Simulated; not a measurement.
# Zr4ScO: one candidate of a structure search, part 2 of 2

Where does this trial cell of Zr4ScO go when cell and atoms are let free?

DFT PBE, scalar-relativistic, plane waves, PAW. Earlier steps stand in the parts before.

## Step 4: Another rough relaxation

The end of the coarse run is made exact in the group found at a tolerance of 0.06 Å and reduced to its primitive cell.

The input, input.yaml:

```yaml
crystal:
  lattice:
    - [3.1151658403, 0.0, 0.0]
    - [0.0, 5.8246437265, 0.0]
    - [0.0, 0.0, 7.6597265751]
  atoms:
    - { symbol: Zr, position: [0.5, 0.0, 0.6771025443] }
    - { symbol: Zr, position: [0.5, 0.5, 0.3009283651] }
    - { symbol: Zr, position: [0.5, 0.5, 0.6990716349] }
    - { symbol: Zr, position: [0.5, 0.0, 0.3228974557] }
    - { symbol: Sc, position: [0.0, 0.0, 0.0] }
    - { symbol: O, position: [0.0, 0.5, 0.5] }
basis:
  ecutwfc: 420
kpoints:
  mp_grid: { grid: [6, 4, 2] }
hamiltonian:
  xc: pbe
scf:
  occupations: { method: gaussian, width: 0.1 }
  lower_state_search: "off"
output:
  forces: true
  stress: true
  eigenvalues: true
relax:
  adjacent_minimum: "off"
  f_tol: 0.04
  max_steps: 70
  cell: { stress_tol: 0.4 }
```

On the command line:

```
$ dft run input.yaml --threads 1 --pin off --max-ram 2560MiB --backend cpu --events-out ev --progress --plain --runs-dir out
```

The log of the run, cut to the lines that bear on the results:

```text
[...]
relax step   4: F+E_penalty+E_count = -19436.66245383 eV  Δ(F+E_penalty+E_count) = -3.392e-4 eV  max|allowed force component| = 2.544e-2 eV/Å  Δτ_max = 0.0000 Å  P = +0.027 GPa  Ω = 139.253 Å³  stress off target by 1.76e-1 GPa  SCF on the basis re-selected at this cell (its energy is not [...]
SCF converged after 6 iterations
Free energy (F): -19436.662454 eV
[...]
E sigma→0 (E₀):  -19436.646590 eV
Entropy (-TS):   -0.031727 eV (-5.288 meV/atom)
Fermi energy:    11.064607 eV
[...]
--- Forces (eV/Å), atoms counted from 1 ---
  atom   1  Zr    -0.00000000    -0.00000000    -0.02499395
  atom   2  Zr     0.00000000     0.00000000     0.02543503
  atom   3  Zr    -0.00000000    -0.00000000    -0.02543503
  atom   4  Zr     0.00000000     0.00000000     0.02499395
  atom   5  Sc     0.00000000    -0.00000000     0.00000000
[...]
  P = ⅓ Tr σ = 0.0268 GPa (0.268 kbar)
--- Band table (eV; the first three rows and the last of 24) ---
[...]
--- Relaxed structure (3 steps of the walk, 3 accepted, 1 SCFs on fresh bases) ---
  F+E_penalty+E_count = -19436.66245383 eV   max|allowed force component| = 2.544e-2 eV/Å   (the final SCF, on the basis selected at the relaxed cell)
  cell:  # Å, volume = 139.2526 Å³
    - [3.075343971345754, 1.447806100088126e-35, 1.5925867100969384e-34]
    - [2.707064455115691e-35, 5.839632269412376, 4.810340755649675e-18]
    - [3.915932368244581e-34, 6.325862430641221e-18, 7.7539724242643]
  atoms:
    - { symbol: Zr, position: [0.5, 2.460767393350409e-19, 0.6804734486414289] }
    - { symbol: Zr, position: [0.5, 0.49999999999999994, 0.3033657938691257] }
    - { symbol: Zr, position: [0.5, 0.49999999999999994, 0.6966342061308741] }
    - { symbol: Zr, position: [0.5, -2.4607673933504075e-19, 0.3195265513585711] }
    - { symbol: Sc, position: [9.080446277448713e-35, -1.653226232945467e-35, 0.0] }
    - { symbol: O, position: [2.8980147693985257e-35, 0.49999999999999994, 0.5] }
```

Wall time 25 s (1 thread of Intel Xeon 6975P-C (Granite Rapids), shared host); peak memory 0.51 GiB.

## Step 5: Spin check on a coarse mesh

The input, input.yaml:

```yaml
crystal:
  lattice:
    - [3.0753439713, 0.0, 0.0]
    - [0.0, 5.8396322694, 0.0]
    - [0.0, 0.0, 7.7539724243]
  atoms:
    - { symbol: Zr, position: [0.5, 0.0, 0.6804734486], spin: 1.0 }
    - { symbol: Zr, position: [0.5, 0.5, 0.3033657939], spin: 1.0 }
    - { symbol: Zr, position: [0.5, 0.5, 0.6966342061], spin: 1.0 }
    - { symbol: Zr, position: [0.5, 0.0, 0.3195265514], spin: 1.0 }
    - { symbol: Sc, position: [0.0, 0.0, 0.0], spin: 1.0 }
    - { symbol: O, position: [0.0, 0.5, 0.5] }
basis:
  ecutwfc: 420
kpoints:
  mp_grid: { grid: [6, 4, 2] }
hamiltonian:
  xc: pbe
scf:
  occupations: { method: gaussian, width: 0.1 }
  lower_state_search: "off"
output:
  forces: true
  stress: true
  eigenvalues: true
  populations: true
magnetization:
  spin_polarized: true
```

On the command line:

```
$ dft run input.yaml --threads 1 --pin off --max-ram 2560MiB --backend cpu --events-out ev --progress --plain --runs-dir out
```

The log of the run, cut to the lines that bear on the results:

```text
[...]
SCF converged after 21 iterations
Magnetization: -0.0000 μB (32.5000 up, 32.5000 down)
Absolute magnetization: 0.0000 μB (∫|ρ↑−ρ↓|, with the PAW one-centre terms)
Spin contamination: 0.0000 ħ² per cell (⟨S²⟩ above its minimum at these occupations)
Per-site moments (μB) at R_I (Å): [(-4.354640608205666e-6, 1.154493568604247), (2.604261054059024e-7, 0.8932443124122854), (2.6042610543960514e-7, 0.8932443124122854), (-4.354640608119087e-6, 1.154493568604247), (3.153237532510803e-6, 1.202841599620744), (3.028538743300435e-7, 0.8932443124122854)]
Free energy (F): -19436.662454 eV
[...]
E sigma→0 (E₀):  -19436.646590 eV
Entropy (-TS):   -0.031727 eV (-5.288 meV/atom)
Fermi energy:    11.064607 eV
[...]
--- Forces (eV/Å), atoms counted from 1 ---
  atom   1  Zr     0.00000000     0.00000000    -0.02499188
  atom   2  Zr     0.00000000     0.00000000     0.02542939
  atom   3  Zr     0.00000000     0.00000000    -0.02542939
  atom   4  Zr     0.00000000     0.00000000     0.02499188
  atom   5  Sc     0.00000000     0.00000000     0.00000000
  atom   6  O      0.00000000     0.00000000     0.00000000
[...]
--- Stress (GPa, compression-positive) ---
        0.070026       0.000000       0.000000
        0.000000      -0.165718       0.000000
        0.000000       0.000000       0.176241
  P = ⅓ Tr σ = 0.0268 GPa (0.268 kbar)
--- Band table (eV; the first three rows and the last of 48) ---
[...]
--- Löwdin populations: 6 sites ---
  site symbol       q [e]    m [muB]
     0     Zr     12.1138    -0.0000
     1     Zr     11.6008     0.0000
     2     Zr     11.6008     0.0000
     3     Zr     12.1138    -0.0000
     4     Sc     10.6931     0.0000
     5      O      6.5336     0.0000
  spilling = 0.005294 (of n_electrons = 65.000000)
```

It took 30 s on 1 thread of Intel Xeon 6975P-C (Granite Rapids), shared host; peak memory 0.58 GiB.

By site:

| atom | Löwdin electrons |
| --- | --- |
| Zr1 | 12.11 |
| Zr2 | 11.60 |
| Zr3 | 11.60 |
| Zr4 | 12.11 |
| Sc5 | 10.69 |
| O6 | 6.53 |

The Löwdin counts miss 0.34 of the 65 electrons, which the atomic orbitals do not span, so they are no charges.

The same cell is solved with trial moments on Sc and Zr. The largest site moment that stays is 0.00 μB and the cell's total 0.00 μB. The workflow keeps spin only above 0.25 μB on a site, so the next run goes without spin.

## Step 6: Relaxation on the finer mesh

The end of the coarse run is made exact in the group found at a tolerance of 0.06 Å and reduced to its primitive cell.

The input, input.yaml:

```yaml
crystal:
  lattice:
    - [3.0753439713, 0.0, 0.0]
    - [0.0, 5.8396322694, 0.0]
    - [0.0, 0.0, 7.7539724243]
  atoms:
    - { symbol: Zr, position: [0.5, 0.0, 0.6804734486] }
    - { symbol: Zr, position: [0.5, 0.5, 0.3033657939] }
    - { symbol: Zr, position: [0.5, 0.5, 0.6966342061] }
    - { symbol: Zr, position: [0.5, 0.0, 0.3195265514] }
    - { symbol: Sc, position: [0.0, 0.0, 0.0] }
    - { symbol: O, position: [0.0, 0.5, 0.5] }
basis:
  ecutwfc: 420
kpoints:
  mp_grid: { grid: [12, 6, 6] }
hamiltonian:
  xc: pbe
scf:
  occupations: { method: gaussian, width: 0.1 }
output:
  forces: true
  stress: true
  eigenvalues: true
  write_density: true
  write_potential: true
  elf: true
  volumetric_format: npy
relax:
  adjacent_minimum: "off"
  f_tol: 0.01
  max_steps: 80
  cell: { stress_tol: 0.05 }
```

On the command line:

```
$ dft run input.yaml --threads 1 --pin off --max-ram 2560MiB --backend cpu --events-out ev --progress --plain --runs-dir out
```

The log of the run, cut to the lines that bear on the results:

```text
Warning: RAYON_NUM_THREADS=1 ignored (pool sized by the plan → 1); use --threads N
[...]
[... 5 set-up lines as earlier in the session ...]
[...]
Crystal: 6 atoms, lattice volume = 139.253 Å³
Basis set: ecut = 420 eV, 2693 PW (Γ), exchange–correlation on 48×80×108 points (8 copies of the dense FFT grid, shifted against one another)
Bands: 39, of which v1, the nominal top of the filled ones, is band 33 counted from 1 (32 counted from 0)
[... 1 set-up line as earlier in the session ...]
Space group: Pmmm (ITA 47), of the structure as read, at distance tolerance 5.2e-5 Å
k-points: 112 of 432
[...]
       -0.010901      -0.000000       0.000000
       -0.000000       0.006759      -0.000000
        0.000000      -0.000000      -0.048480
  P = ⅓ Tr σ = -0.0175 GPa (-0.175 kbar)
--- Band table (eV; the first three rows and the last of 112) ---
[...]
--- Relaxed structure (3 steps of the walk, 3 accepted, 1 SCFs on fresh bases) ---
  F+E_penalty+E_count = -19436.59538576 eV   max|allowed force component| = 1.758e-3 eV/Å   (the final SCF, on the basis selected at the relaxed cell)
  cell:  # Å, volume = 139.2101 Å³
    - [3.078701507600283, 0.0, 0.0]
    - [0.0, 5.837185882386108, 0.0]
    - [0.0, 0.0, 7.746396498857012]
  atoms:
    - { symbol: Zr, position: [0.49999999999999994, 0.0, 0.6798634172139626] }
    - { symbol: Zr, position: [0.49999999999999994, 0.5, 0.3029635023897618] }
    - { symbol: Zr, position: [0.49999999999999994, 0.5, 0.6970364976102381] }
    - { symbol: Zr, position: [0.49999999999999994, 0.0, 0.32013658278603735] }
    - { symbol: Sc, position: [-1.3046846428403423e-36, 0.0, 1.8643384545926374e-20] }
    - { symbol: O, position: [-1.3046846428403423e-36, 0.5, 0.49999999999999994] }
```

It took 94 s on 1 thread of Intel Xeon 6975P-C (Granite Rapids), shared host; peak memory 0.74 GiB.

The steps of the relaxation:

```
step  energy from step 1 (eV/cell)  largest force component (eV/Å)  pressure (GPa)  volume (Å³)
   1                        0.0000                          0.0462            0.07       139.25
   2                       -0.0003                          0.0290            0.00       139.21
   3                       -0.0005                          0.0017           -0.02       139.21
   4                       -0.0004                          0.0018           -0.02       139.21
```

Step 1 is the start. Step 4 repeats the geometry before it on a plane-wave basis chosen anew for that cell, so its energy need not be comparable with the rows above.

|  | before | after | change |
| --- | --- | --- | --- |
| a (Å) | 3.075 | 3.079 | +0.1 % |
| b (Å) | 5.840 | 5.837 | 0.0 % |
| c (Å) | 7.754 | 7.746 | -0.1 % |
| volume (Å³/atom) | 23.21 | 23.20 | 0.0 % |
| shortest distance (Å) | 2.165 | 2.168 | +0.1 % |
| space group (0.01 Å) | Pmmm | Pmmm | same |

Forces and stress were held to the start's 8 operations: a distortion of lower symmetry was not tested.

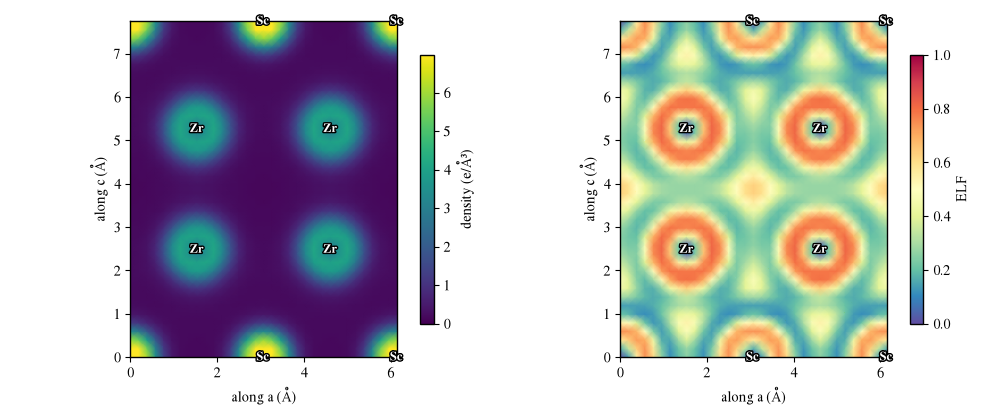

Density (left) and ELF (right) in a lattice plane of the grid's cell (edges 3.08 and 7.75 Å, at 0.000 of the third edge), which holds Zr and Sc. Only atoms in the plane are labelled. Both are smooth fields of the valence electrons: close to the nuclei they are not physical.

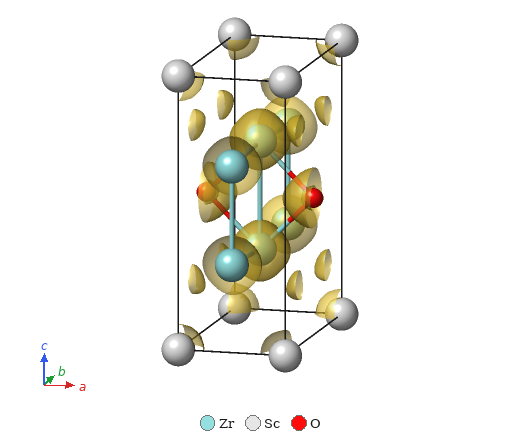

Surface of ELF = 0.67, drawn in one cell.

The highest ELF values outside the cores: 0.82 in the shell around O, 0.6 Å from O; 0.73 between the atoms, 2.2 Å from Zr.

## Step 7: Outcome

The summary covers parts 1 to 2. Changes of volume or cell count from the first structure of part 1.

| quantity | value |
| --- | --- |
| symmetry at the end (tolerance 0.05 Å) | space group Pmmm (No. 47) |
| conventional cell | a = 3.079 Å, b = 5.837 Å, c = 7.746 Å, α = 90.00°, β = 90.00°, γ = 90.00° |
| volume | 23.20 Å³/atom |
| energy over the elements (uncorrected; H, N, O, F and Cl as molecules) | -0.08 eV/atom |
| gap on the mesh | none (metal) |

The space group Pmmm (No. 47) is kept, and the volume per atom grows by 63.2 % from the first guess. It lies below the elements, which doesn't yet make it stable: competing phases were not computed in this session. No finished test with a distortion of lower symmetry is shown, so the end may be a saddle point. A spin-polarised run here lost its starting moments, which speaks against magnetism, though one start doesn't rule it out. Other magnetic orders were not searched.
